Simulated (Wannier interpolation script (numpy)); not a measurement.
# Spin Hall conductivity of AgPt by two programs

AgPt in the trigonal space group R3̄m, with a = 2.795 Å and c = 14.239 Å. The same cell went through two programs with PBE and spin–orbit coupling: the unnamed code with norm-conserving potentials and a cutoff of 910 eV, Quantum ESPRESSO with norm-conserving potentials and 966 eV. Both sets of Wannier functions (6 × 6 × 6 k-points) were summed by one script, so the plot compares the states and their Wannier functions, not the sum. The component σ^z_xy gives the flow along x of spin along z when the field points along y; the unit is (ħ/e) S/cm, and numbers given in ħ/2e are twice as large. Here x lies along a and z along c.

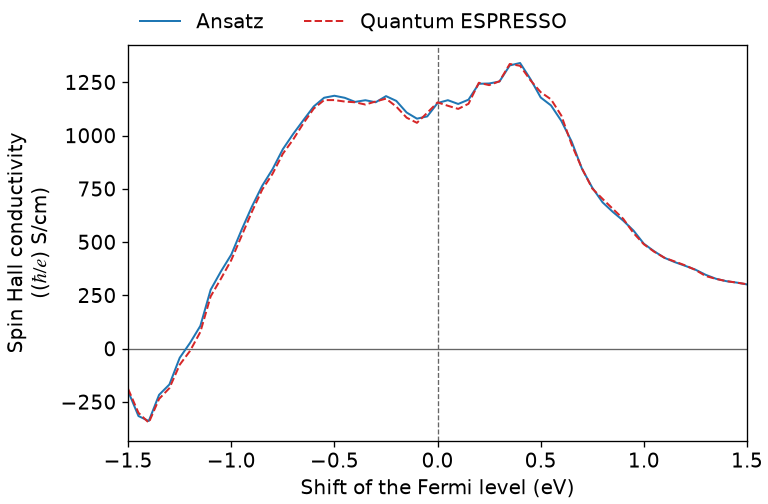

At the Fermi level the spin Hall conductivity σ^z_xy is 1150 with the unnamed code and 1160 (ħ/e) S/cm with Quantum ESPRESSO. Over the range shown the curves lie at most 38 (ħ/e) S/cm apart, at −1.20 eV, or 3 % of the largest value. What impurities add to the effect isn't part of this sum. Whether AgPt takes this structure at room conditions isn't tested here.

Values given without a source come from calculations.

Measured cost of this study's runs, whether or not they are used above (PBE, spin-orbit, AgPt, 2 atoms), on shared hosts:

| program | run | k-mesh | cutoff | hardware | wall time |
| --- | --- | --- | --- | --- | --- |
| Wannier interpolation script | sums over meshes up to 54×54×54 | 6×6×6 | 910 eV | 2 threads of Intel Xeon at 2.70GHz | 3.4 min |
| Quantum ESPRESSO's pw.x | SCF | 9×9×9 | 966 eV | 2 MPI ranks of Intel Xeon at 2.70GHz | 12 min |
| Quantum ESPRESSO's pw.x | states at fixed density | 6×6×6 | 966 eV | 2 MPI ranks of Intel Xeon at 2.70GHz | 29 min |
| Wannier interpolation script | sums over meshes up to 54×54×54 | 6×6×6 | 966 eV | 2 threads of Intel Xeon at 2.70GHz | 82 s |

Each time is that of one step. Some steps read the files of earlier runs, which need not all be listed here.
